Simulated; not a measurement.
## Run report: WN2, elastic-constant calculation (part 1 of 2)

- system: WN2 (R-3m, 3 atoms in the cell)
- method: DFT PBE, scalar-relativistic, plane waves, PAW, no spin polarisation

The structure derives from an entry of the Crystallography Open Database. It belongs to a series of runs on one base structure; here: elastic constants, atoms clamped.

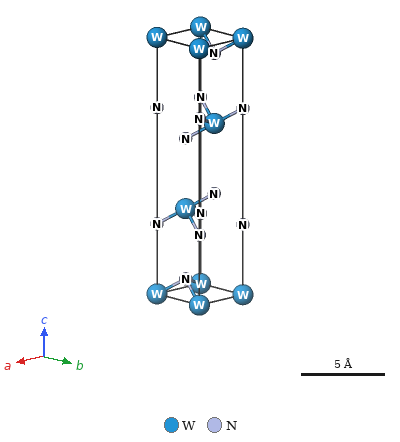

Figure 1. The input geometry (ball-and-stick view of the cell 3 times as large as that of the calculation, set on its symmetry axes, seen at an oblique angle). Near neighbours in the crystal (not all of them lie inside the picture): W has 6 N at 2.03 Å; N has 3 W at 2.03 Å.

## Input
```yaml
crystal:
  lattice:
    - [1.5088692139, 0.8711460468, 5.7783482643]
    - [-1.5088692139, 0.8711460468, 5.7783482643]
    - [0.0, -1.7422920936, 5.7783482643]
  atoms:
    - { symbol: W, position: [0.0, 0.0, 0.0] }
    - { symbol: "N", position: [0.2733507002, 0.2733507002, 0.2733507002] }
    - { symbol: "N", position: [0.7266492998, 0.7266492998, 0.7266492998] }
basis:
  ecutwfc: 420
kpoints:
  mp_grid: { grid: [12, 12, 12] }
hamiltonian:
  xc: pbe
scf:
  occupations: { method: fixed }
output:
  forces: true
  stress: true
  eigenvalues: true
elastic:
  mode: clamped_ion
  stencil: two_point
```

Hardware: 1 thread of Arm Neoverse V1, 112 GiB of memory available, shared host.

Launch command:
```bash
dft run input.yaml --threads 1 --pin off --max-ram 3072MiB --backend cpu --events-out ev --progress --plain --runs-dir out
```

## Output
```
Engine: dft, aarch64-unknown-linux-gnu
Pseudopotentials: kind: paw
Pseudopotential: W, paw, valence charge 14, recommended cutoff 420 eV (normal), W.paw
Pseudopotential: N, paw, valence charge 5, recommended cutoff 420 eV (normal), N.paw
Functional definition: PBE
  parameter kappa = 0.804
  parameter beta = 0.06672455060314922
  exchange = pbe_x(kappa = kappa, mu = beta*pi^2/3)
  correlation = pbe_c(beta = beta)
Crystal: 3 atoms, lattice volume = 45.572 Å³
Basis set: ecut = 420 eV, 877 PW (Γ), exchange–correlation on 90×90×90 points (8 copies of the dense FFT grid, shifted against one another)
Bands: 16, of which v1, the nominal top of the filled ones, is band 12 counted from 1 (11 counted from 0)
Symmetry: 12 space group operations
Space group: R-3m (ITA 166), of the structure as read, at distance tolerance 3.6e-5 Å
k-points: 189 of 1728
Non-local potential: W, projectors of the file, l = 0: 3, l = 1: 2, l = 2: 2, l = 3: 1
Non-local potential: N, projectors of the file, l = 0: 2, l = 1: 2, l = 2: 1
PAW form: soft (Blöchl's): semilocal exchange-correlation on the pseudo side does not see the compensation charge
PAW one-centre angular grid: W, 590 points (default); XC on 64 Gauss nodes
PAW one-centre angular grid: N, 110 points (default); XC on 64 Gauss nodes
Initial density: superposition of atomic densities (neutral atoms: chi_scale 0, normalization atom), corrected by the library's trained network
Initial wavefunctions: pseudopotential atomic-orbital guess
Functional: x = pbe(κ = 0.804, μ = 0.2195149727645171), c = pbe(β = 0.06672455060314922)
SCF iter   1: F=—  HF=-11152.446588 eV  |F-HF|=—  |Δ(HF+E_count)|=         —  Δρ=8.07e-3  dr2=3.05e-2  ethr=1.77e-3  ⟨swp⟩=5.0  Hψ=14962  notcnv=0  defer=339
preconditioner: auto → none  [insulator: Δε(μ)=0.396 eV  Ē_g=9.665 eV  n_scr=10 (ndim 8)  ℏωp=22.0 eV  f_vac=0.246  ε∞_Penn≈6.2]
SCF iter   2: F=—  HF=-11152.442508 eV  |F-HF|=—  |Δ(HF+E_count)|=   4.08e-3  Δρ=5.77e-3  dr2=1.93e-2  ethr=1.27e-4  ⟨swp⟩=2.3  Hψ=5822  notcnv=0  defer=375
SCF iter   3: F=—  HF=-11152.440523 eV  |F-HF|=—  |Δ(HF+E_count)|=   1.99e-3  Δρ=3.71e-3  dr2=6.93e-3  ethr=8.02e-5  ⟨swp⟩=2.0  Hψ=4540  notcnv=0  defer=375
SCF iter   4: F=—  HF=-11152.439574 eV  |F-HF|=—  |Δ(HF+E_count)|=   9.49e-4  Δρ=1.57e-3  dr2=1.01e-3  ethr=2.89e-5  ⟨swp⟩=2.0  Hψ=3926  notcnv=0  defer=378
SCF iter   5: F=—  HF=-11152.439489 eV  |F-HF|=—  |Δ(HF+E_count)|=   8.47e-5  Δρ=3.80e-4  dr2=5.00e-5  ethr=4.19e-6  ⟨swp⟩=2.2  Hψ=4251  notcnv=0  defer=378
SCF iter   6: F=—  HF=-11152.439498 eV  |F-HF|=—  |Δ(HF+E_count)|=   9.47e-6  Δρ=7.07e-5  dr2=1.88e-6  ethr=2.09e-7  ⟨swp⟩=2.2  Hψ=4325  notcnv=0  defer=232
SCF iter   7: F=—  HF=-11152.439437 eV  |F-HF|=—  |Δ(HF+E_count)|=   6.17e-5  Δρ=7.11e-6  dr2=1.13e-8  ethr=7.85e-9  ⟨swp⟩=2.6  Hψ=5282  notcnv=0  defer=125
SCF iter   8: F=—  HF=-11152.439437 eV  |F-HF|=—  |Δ(HF+E_count)|=   5.95e-9  Δρ=1.63e-6  dr2=9.42e-10  ethr=4.73e-11  ⟨swp⟩=2.6  Hψ=5581  notcnv=0  defer=125
SCF iter   9: F=—  HF=-11152.439437 eV  |F-HF|=—  |Δ(HF+E_count)|=  1.29e-10  Δρ=1.87e-7  dr2=6.34e-12  ethr=3.93e-12  ⟨swp⟩=2.1  Hψ=4687  notcnv=0  defer=125
SCF iter  10: F=—  HF=-11152.439437 eV  |F-HF|=—  |Δ(HF+E_count)|=  3.64e-12  Δρ=2.72e-8  dr2=1.17e-13  ethr=2.64e-14 (applied; sched 1.00e-12)  ⟨swp⟩=2.8  Hψ=5931  notcnv=0  defer=125
SCF iter  11: F=-11152.439437 eV  HF=-11152.439437 eV  |F-HF|=0.00e0  |Δ(HF+E_count)|=  1.82e-12  Δρ=3.73e-9  dr2=6.03e-15  ethr=1.00e-12  ⟨swp⟩=8.7  Hψ=14958  notcnv=0
SCF 1 converged in 11 iterations: F = -11152.439437 eV  dr2 = 6.03e-15
  greatest PAW one-centre occupation: 1.000 electrons in one spin orbital (limit 2), on the W atom at site 0 (counted from 0), in its partial waves of l = 0
Crystal: 3 atoms, lattice volume = 45.481 Å³
Basis set: ecut = 420 eV, 873 PW (Γ), exchange–correlation on 90×90×90 points (8 copies of the dense FFT grid, shifted against one another)
Symmetry: 4 space group operations
k-points: 476 of 1728
Initial density: handed on by an earlier stage of this run
Initial wavefunctions: those handed on with the density
iter 1 solved again at ethr=4.24e-7 eV; its pass at ethr=3.10e-3 eV (dr2=1.02e-4 eV) is discarded
SCF iter   1: F=—  HF=-11152.439238 eV  |F-HF|=—  |Δ(HF+E_count)|=         —  Δρ=5.08e-4  dr2=9.76e-5  ethr=4.24e-7  ⟨swp⟩=3.2  Hψ=42594  notcnv=0  defer=951
preconditioner: auto → none  [insulator: Δε(μ)=0.329 eV  Ē_g=9.674 eV  n_scr=10 (ndim 8)  ℏωp=22.0 eV  f_vac=0.244  ε∞_Penn≈6.2]
SCF iter   2: F=—  HF=-11152.439218 eV  |F-HF|=—  |Δ(HF+E_count)|=   1.95e-5  Δρ=3.08e-4  dr2=4.99e-5  ethr=4.07e-7  ⟨swp⟩=2.0  Hψ=11416  notcnv=0  defer=850
SCF iter   3: F=—  HF=-11152.439212 eV  |F-HF|=—  |Δ(HF+E_count)|=   6.02e-6  Δρ=1.95e-4  dr2=2.32e-5  ethr=2.08e-7  ⟨swp⟩=2.0  Hψ=11125  notcnv=0  defer=478
SCF iter   4: F=—  HF=-11152.439212 eV  |F-HF|=—  |Δ(HF+E_count)|=   7.60e-7  Δρ=8.32e-5  dr2=3.52e-6  ethr=9.66e-8  ⟨swp⟩=1.4  Hψ=7829  notcnv=0  defer=474
SCF iter   5: F=—  HF=-11152.439208 eV  |F-HF|=—  |Δ(HF+E_count)|=   3.25e-6  Δρ=1.91e-5  dr2=1.50e-7  ethr=1.47e-8  ⟨swp⟩=2.5  Hψ=10898  notcnv=0  defer=452
SCF iter   6: F=—  HF=-11152.439148 eV  |F-HF|=—  |Δ(HF+E_count)|=   6.07e-5  Δρ=3.52e-6  dr2=5.96e-9  ethr=6.26e-10  ⟨swp⟩=2.4  Hψ=11446  notcnv=0  defer=424
SCF iter   7: F=—  HF=-11152.439148 eV  |F-HF|=—  |Δ(HF+E_count)|=  1.38e-10  Δρ=3.78e-7  dr2=3.45e-11  ethr=2.48e-11  ⟨swp⟩=2.9  Hψ=13415  notcnv=0  defer=424
SCF iter   8: F=—  HF=-11152.439148 eV  |F-HF|=—  |Δ(HF+E_count)|=  1.82e-11  Δρ=4.21e-8  dr2=4.20e-13  ethr=1.44e-13 (applied; sched 1.00e-12)  ⟨swp⟩=2.1  Hψ=11977  notcnv=0  defer=424
SCF iter   9: F=-11152.439148 eV  HF=-11152.439148 eV  |F-HF|=1.09e-11  |Δ(HF+E_count)|=  5.46e-12  Δρ=9.34e-9  dr2=2.37e-14  ethr=1.00e-12  ⟨swp⟩=6.0  Hψ=33235  notcnv=0
SCF 2 converged in 9 iterations: F = -11152.439148 eV  dr2 = 2.37e-14
Crystal: 3 atoms, lattice volume = 45.663 Å³
Basis set: ecut = 420 eV, 885 PW (Γ), exchange–correlation on 90×90×90 points (8 copies of the dense FFT grid, shifted against one another)
iter 1 solved again at ethr=1.02e-10 eV; its pass at ethr=3.10e-3 eV (dr2=2.44e-8 eV) is discarded
SCF iter   1: F=—  HF=-11152.439122 eV  |F-HF|=—  |Δ(HF+E_count)|=         —  Δρ=3.78e-5  dr2=2.00e-8  ethr=1.02e-10  ⟨swp⟩=4.1  Hψ=45753  notcnv=0  defer=476
preconditioner: auto → none  [insulator: Δε(μ)=0.316 eV  Ē_g=9.634 eV  n_scr=10 (ndim 8)  ℏωp=22.0 eV  f_vac=0.244  ε∞_Penn≈6.2]
SCF iter   2: F=—  HF=-11152.439147 eV  |F-HF|=—  |Δ(HF+E_count)|=   2.44e-5  Δρ=1.91e-5  dr2=1.19e-8  ethr=8.33e-11  ⟨swp⟩=2.9  Hψ=12175  notcnv=0  defer=476
SCF iter   3: F=—  HF=-11152.439152 eV  |F-HF|=—  |Δ(HF+E_count)|=   5.46e-6  Δρ=1.13e-5  dr2=1.43e-8  ethr=4.95e-11  ⟨swp⟩=2.0  Hψ=11263  notcnv=0  defer=476
SCF iter   4: F=—  HF=-11152.439154 eV  |F-HF|=—  |Δ(HF+E_count)|=   2.25e-6  Δρ=2.51e-6  dr2=7.87e-11  ethr=4.95e-11  ⟨swp⟩=2.5  Hψ=10525  notcnv=0  defer=476
SCF iter   5: F=—  HF=-11152.439154 eV  |F-HF|=—  |Δ(HF+E_count)|=   1.39e-7  Δρ=1.13e-7  dr2=1.61e-12  ethr=3.28e-13 (applied; sched 1.00e-12)  ⟨swp⟩=2.3  Hψ=11407  notcnv=0  defer=476
SCF iter   6: F=—  HF=-11152.439154 eV  |F-HF|=—  |Δ(HF+E_count)|=  1.75e-10  Δρ=1.90e-8  dr2=1.51e-13  ethr=6.70e-15 (applied; sched 1.00e-12)  ⟨swp⟩=2.5  Hψ=14532  notcnv=0  defer=476
SCF iter   7: F=-11152.439154 eV  HF=-11152.439154 eV  |F-HF|=9.09e-12  |Δ(HF+E_count)|=  9.09e-12  Δρ=5.54e-9  dr2=5.27e-15  ethr=1.00e-12  ⟨swp⟩=5.3  Hψ=28353  notcnv=0
SCF 3 converged in 7 iterations: F = -11152.439154 eV  dr2 = 5.27e-15
iter 1 solved again at ethr=8.28e-7 eV; its pass at ethr=3.10e-3 eV (dr2=1.99e-4 eV) is discarded
SCF iter   1: F=—  HF=-11152.439413 eV  |F-HF|=—  |Δ(HF+E_count)|=         —  Δρ=5.85e-4  dr2=1.67e-4  ethr=8.28e-7  ⟨swp⟩=2.0  Hψ=15929  notcnv=0  defer=378
preconditioner: auto → none  [insulator: Δε(μ)=0.335 eV  Ē_g=9.666 eV  n_scr=10 (ndim 8)  ℏωp=22.0 eV  f_vac=0.243  ε∞_Penn≈6.2]
SCF iter   2: F=—  HF=-11152.439425 eV  |F-HF|=—  |Δ(HF+E_count)|=   1.17e-5  Δρ=6.57e-4  dr2=2.64e-4  ethr=6.98e-7  ⟨swp⟩=2.0  Hψ=4843  notcnv=0  defer=378
SCF iter   3: F=—  HF=-11152.439376 eV  |F-HF|=—  |Δ(HF+E_count)|=   4.90e-5  Δρ=9.27e-5  dr2=1.87e-6  ethr=6.98e-7  ⟨swp⟩=2.3  Hψ=4263  notcnv=0  defer=190
SCF iter   4: F=—  HF=-11152.439318 eV  |F-HF|=—  |Δ(HF+E_count)|=   5.74e-5  Δρ=4.29e-5  dr2=3.25e-7  ethr=7.77e-9  ⟨swp⟩=2.7  Hψ=5656  notcnv=0  defer=187
SCF iter   5: F=—  HF=-11152.439319 eV  |F-HF|=—  |Δ(HF+E_count)|=   1.60e-7  Δρ=8.23e-6  dr2=2.54e-8  ethr=1.36e-9  ⟨swp⟩=2.7  Hψ=4690  notcnv=0  defer=187
SCF iter   6: F=—  HF=-11152.439319 eV  |F-HF|=—  |Δ(HF+E_count)|=  2.33e-10  Δρ=8.84e-7  dr2=1.91e-10  ethr=1.06e-10  ⟨swp⟩=2.6  Hψ=4661  notcnv=0  defer=187
SCF iter   7: F=—  HF=-11152.439319 eV  |F-HF|=—  |Δ(HF+E_count)|=  1.27e-10  Δρ=1.51e-7  dr2=5.09e-12  ethr=7.95e-13 (applied; sched 1.00e-12)  ⟨swp⟩=2.5  Hψ=5704  notcnv=0  defer=187
SCF iter   8: F=—  HF=-11152.439319 eV  |F-HF|=—  |Δ(HF+E_count)|=  3.64e-12  Δρ=2.62e-8  dr2=1.96e-13  ethr=2.12e-14 (applied; sched 1.00e-12)  ⟨swp⟩=2.0  Hψ=5226  notcnv=0  defer=187
SCF iter   9: F=-11152.439319 eV  HF=-11152.439319 eV  |F-HF|=9.09e-12  |Δ(HF+E_count)|=  7.28e-12  Δρ=4.44e-9  dr2=5.00e-15  ethr=1.00e-12  ⟨swp⟩=5.6  Hψ=11456  notcnv=0
SCF 4 converged in 9 iterations: F = -11152.439319 eV  dr2 = 5.00e-15
iter 1 solved again at ethr=1.88e-11 eV; its pass at ethr=3.10e-3 eV (dr2=4.50e-9 eV) is discarded
```

Time and hardware: the PBE elastic-constant run behind this (3 atoms in its input) took 2.1 min of wall time on one thread of Arm Neoverse V1. The machine was shared, and the program was a development build.
